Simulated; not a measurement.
# H₂O (triplet): from Hartree-Fock to the top rungs at distance H1–H2 along a hydrogen transfer = 0.811 Å, cc-pVDZ, part 2 of 2

Gaussian basis; cc-pVDZ, core rule «outside noble gas», up to 1 orbitals frozen. The steps go on from the part before.

## (13) CASSCF and MRCISD+Q, 8 electrons in 6 orbitals

in.yaml

```yaml
crystal:
  periodic: [false, false, false]
  atoms:
    - {symbol: H, position_ang: [0.000000, 0.000000, -0.925667]}
    - {symbol: H, position_ang: [0.000000, 0.000000, -0.114667]}
    - {symbol: O, position_ang: [0.000000, 0.000000, 1.040333]}
basis:
  gaussian: {orbitals: cc-pVDZ}
magnetization: {spin_polarized: false, initial_magnetization: 2}
correlation: {method: fic_mrcisd_q, electrons: outside_noble_gas, active_space: {window: {electrons: 8, orbitals: 6}, shells: [{species: H, l: s, shell: 1}, {species: O, l: s, shell: 2}, {species: O, l: p, shell: 2}]}}
```

Started as:

```bash
dft run in.yaml --threads 1 --pin off --events-out ev --progress --plain --max-ram 3968MiB --backend cpu
```

The program printed, shortened:

```text
Functional definition: HF
  name "HF"
  cite "Fock, Z. Phys. 61, 126 (1930) doi:10.1007/BF01340294"
  parent pbe
[...]
351 factors; integrals over basis functions are off by at most 2.1e-7 eV
[...]
mean field -2063.93303021 eV, -75.8481398761 hartree, gradient 6.9e-6 eV, S^2 2.000000; 8 other end points of the search recorded, 0 dependent functions left out
reference -2063.93303021 eV, -75.8481398761 hartree; 6, 4 occupied and 18, 20 virtual orbitals, 351 factors
state -2064.87833631 eV, -75.8828792345 hartree
contracted CI cycle   1: correlation 0.00000000 eV, 0.0000000000 hartree, residual 2.19e1 eV
contracted CI cycle   2: correlation -3.93794583 eV, -0.1447168400 hartree, residual 3.43e0 eV
contracted CI cycle   3: correlation -4.05970539 eV, -0.1491914213 hartree, residual 7.51e-1 eV
contracted CI cycle   4: correlation -4.06626427 eV, -0.1494324558 hartree, residual 1.77e-1 eV
contracted CI cycle   5: correlation -4.06658733 eV, -0.1494443279 hartree, residual 3.49e-2 eV
contracted CI cycle   6: correlation -4.06660014 eV, -0.1494447989 hartree, residual 7.35e-3 eV
contracted CI cycle   7: correlation -4.06660067 eV, -0.1494448182 hartree, residual 1.28e-3 eV
state -2064.87833631 eV, -75.8828792345 hartree; corrected -2069.10837509 eV, -76.0383302924 hartree
Total energy: -2069.10837509 eV, -76.0383302924 hartree
Checks for a lower state left out: starts, orbital_swaps
```

Run time: 0.58 s. Hardware: 1 thread of AMD EPYC 7R13, shared host.

From the report: 56 determinants; active occupations 2.00, 2.00, 1.97, 1.00, 1.00, 0.03.

## (14) CASSCF and NEVPT2, 8 electrons in 6 orbitals

in.yaml

```yaml
crystal:
  periodic: [false, false, false]
  atoms:
    - {symbol: H, position_ang: [0.000000, 0.000000, -0.925667]}
    - {symbol: H, position_ang: [0.000000, 0.000000, -0.114667]}
    - {symbol: O, position_ang: [0.000000, 0.000000, 1.040333]}
basis:
  gaussian: {orbitals: cc-pVDZ}
magnetization: {spin_polarized: false, initial_magnetization: 2}
correlation: {method: sc_nevpt2, electrons: outside_noble_gas, active_space: {window: {electrons: 8, orbitals: 6}, shells: [{species: H, l: s, shell: 1}, {species: O, l: s, shell: 2}, {species: O, l: p, shell: 2}]}}
```

Launched as before.

The program printed:

```text
Functional definition: HF
  name "HF"
  cite "Fock, Z. Phys. 61, 126 (1930) doi:10.1007/BF01340294"
  parent pbe
  exchange = exact_x
  correlation = 0
351 factors; integrals over basis functions are off by at most 2.1e-7 eV
mean field evaluation 1: about -2063.3789 eV, gradient 9.1e0 eV
mean field evaluation 2: about -2063.3792 eV, gradient 9.1e0 eV
mean field evaluation 4: about -2063.8778 eV, gradient 1.5e0 eV
mean field evaluation 8: about -2063.9320 eV, gradient 2.6e-1 eV
mean field evaluation 16: about -2063.9330 eV, gradient 2.4e-5 eV
mean field evaluation 32: about -2063.7411 eV, gradient 6.7e0 eV
mean field -2063.93303021 eV, -75.8481398761 hartree, gradient 6.9e-6 eV, S^2 2.000000; 8 other end points of the search recorded, 0 dependent functions left out
reference -2063.93303021 eV, -75.8481398761 hartree; 6, 4 occupied and 18, 20 virtual orbitals, 351 factors
state -2064.87833631 eV, -75.8828792345 hartree
state -2064.87833631 eV, -75.8828792345 hartree; corrected -2068.36264843 eV, -76.0109253431 hartree
Total energy: -2068.36264843 eV, -76.0109253431 hartree
Checks for a lower state left out: starts, orbital_swaps
```

It took 0.21 s on 1 thread of AMD EPYC 7R13, shared host.

From the report: 56 determinants; active occupations 2.00, 2.00, 1.97, 1.00, 1.00, 0.03.

## (15) Full CI

in.yaml

```yaml
crystal:
  periodic: [false, false, false]
  atoms:
    - {symbol: H, position_ang: [0.000000, 0.000000, -0.925667]}
    - {symbol: H, position_ang: [0.000000, 0.000000, -0.114667]}
    - {symbol: O, position_ang: [0.000000, 0.000000, 1.040333]}
basis:
  gaussian: {orbitals: cc-pVDZ}
magnetization: {spin_polarized: false, initial_magnetization: 2}
correlation: {method: fci, electrons: outside_noble_gas}
```

Started as:

```bash
dft run in.yaml --threads 2 --pin off --events-out ev --progress --plain --max-ram 23808MiB --backend cuda --devices 0, --max-vram 18GiB
```

The program printed, shortened:

```text
Functional definition: HF
  name "HF"
  cite "Fock, Z. Phys. 61, 126 (1930) doi:10.1007/BF01340294"
  parent pbe
[...]
351 factors; integrals over basis functions are off by at most 2.1e-7 eV
[...]
mean field -2063.93303021 eV, -75.8481398761 hartree, gradient 6.9e-6 eV, S^2 2.000000; 8 other end points of the search recorded, 0 dependent functions left out
[...]
determinant -2063.93303021 eV, -75.8481398761 hartree, with singles and doubles -2069.04027466 eV, -76.0358276478 hartree
determinant -2062.82131209 eV, -75.8072849890 hartree, with singles and doubles -2067.31461357 eV, -75.9724107727 hartree
1 core orbitals not correlated: weight in the atoms' cores, before any rotation towards them, 1.000 or more for the frozen orbitals, at most 0.000 for the correlated occupied ones
reference -2063.93303021 eV, -75.8481398761 hartree; 5, 3 occupied and 18, 20 virtual orbitals, 351 factors
state -2069.12126186 eV, -76.0388038725 hartree
Total energy: -2069.12126186 eV, -76.0388038725 hartree
```

Run time: 2.9 s. Hardware: 1 × H100 (card shared with other runs) with 2 threads of AMD EPYC 7R13, shared host; peak host memory 0.8 GiB.

From the report: 19,602,700 determinants, symmetry B2.

## (16) How many determinants matter

Natural occupations of the FCI state about the gap (report; correlated orbitals 1 to 10): 1.980, 1.974, 1.954, 1.000, 0.994, 0.030, 0.017, 0.010, 0.007, 0.006. The count of effectively unpaired electrons, Σ n²(2 − n)², is 2.02; a single determinant of this spin has 2.

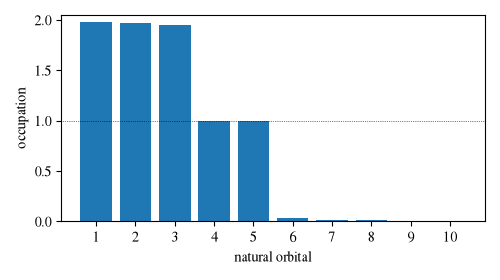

Natural occupations of the FCI state.

## (17) The ladder

The yardstick is full CI for this spin, exact in this basis with these frozen cores. Rows without a time come out of other runs: HF, MP2 and CCSD of CCSD(T), CCSDT of CCSDT(Q), CASSCF and MRCISD of the multireference runs.

Differences are taken before rounding.

| method | energy from the lowest RHF (kJ/mol) | from FCI (kJ/mol) | time |
| --- | --- | --- | --- |
| RHF | 0.0 | +500.6 |  |
| UHF | -40.4 | +460.2 |  |
| RMP2 | -435.9 | +64.7 |  |
| UMP2 | -433.5 | +67.1 |  |
| CISD | -475.3 | +25.3 | 0.54 s |
| RCCSD | -492.8 | +7.8 |  |
| UCCSD | -493.6 | +7.0 |  |
| RCCSD(T) | -499.1 | +1.4 | 0.64 s |
| UCCSD(T) | -499.3 | +1.3 | 0.57 s |
| BCCD(T) | -499.1 | +1.5 | 0.76 s |
| RCCSDT | -500.0 | +0.6 |  |
| UCCSDT | -500.1 | +0.5 |  |
| RCCSDT(Q) | -500.6 | 0.0 | 3.5 s |
| UCCSDT(Q) | -500.7 | -0.1 | 3 s |
| RCCSDTQ | -500.6 | 0.0 | 9.5 s (GPU) |
| UCCSDTQ | -500.7 | -0.1 | 7 s (GPU) |
| CASSCF pair | -83.1 | +417.5 |  |
| NEVPT2 pair | -448.8 | +51.8 | 0.3 s |
| MRCISD pair | -482.3 | +18.3 |  |
| MRCISD+Q pair | -498.9 | +1.7 | 0.58 s |
| CASSCF valence | -91.2 | +409.4 |  |
| NEVPT2 valence | -427.4 | +73.2 | 0.21 s |
| MRCISD valence | -483.6 | +17.0 |  |
| MRCISD+Q valence | -499.3 | +1.2 | 0.58 s |
| FCI | -500.6 | 0 | 2.9 s (GPU) |

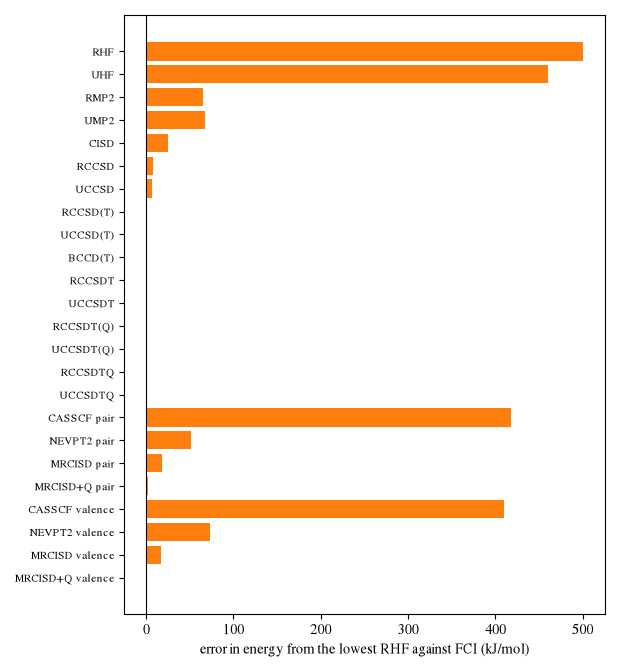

Deviations from FCI, method by method.

Some runs used a GPU and others CPU threads alone; cost is compared among the CPU runs only.

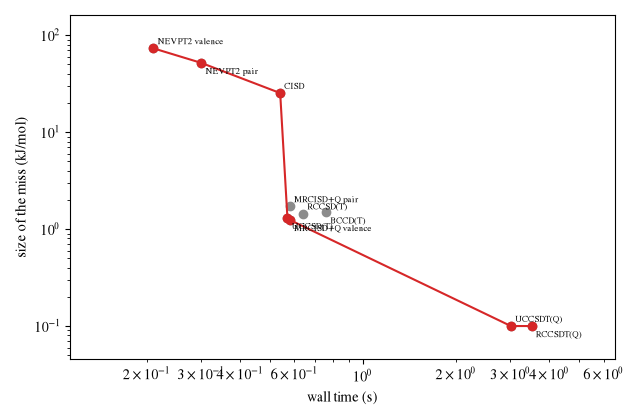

Miss against cost. Red marks the levels that no quicker level drawn beats. Misses under 0.1 kJ/mol are drawn at that value. Times are from a shared host. Runs this short are mostly start-up, so their order is noise.

## (18) Results

What follows sums up all 2 parts.

| quantity | value |
| --- | --- |
| FCI below the RHF energy | -5.1882 eV |
| RMP2 from FCI | +64.7 kJ/mol |
| UMP2 from FCI | +67.1 kJ/mol |
| RCCSD from FCI | +7.8 kJ/mol |
| RCCSD(T) from FCI | +1.4 kJ/mol |
| UCCSD(T) from FCI | +1.3 kJ/mol |
| RCCSDT(Q) from FCI | 0.0 kJ/mol |
| UCCSDT(Q) from FCI | -0.1 kJ/mol |
| NEVPT2 pair from FCI | +51.8 kJ/mol |
| MRCISD+Q pair from FCI | +1.7 kJ/mol |
| NEVPT2 valence from FCI | +73.2 kJ/mol |
| levels within 1 kcal/mol (43 meV) | RCCSD(T), UCCSD(T), BCCD(T), RCCSDT, UCCSDT, RCCSDT(Q), UCCSDT(Q), RCCSDTQ, UCCSDTQ, MRCISD+Q pair, MRCISD+Q valence |
| T1 diagnostic | 0.033 |
| effectively unpaired electrons | 2.02 |

What this shows: RCCSD(T) lands +1.4 kJ/mol from the yardstick (0.3 % of the correlation energy). One determinant dominates. Of the multireference levels listed MRCISD+Q valence comes nearest in total energy (+1.2 kJ/mol), which doesn't show that its space is the better one. These misses are within one basis, not against nature; the frozen cores of restricted and unrestricted runs differ, which can shift their rows.
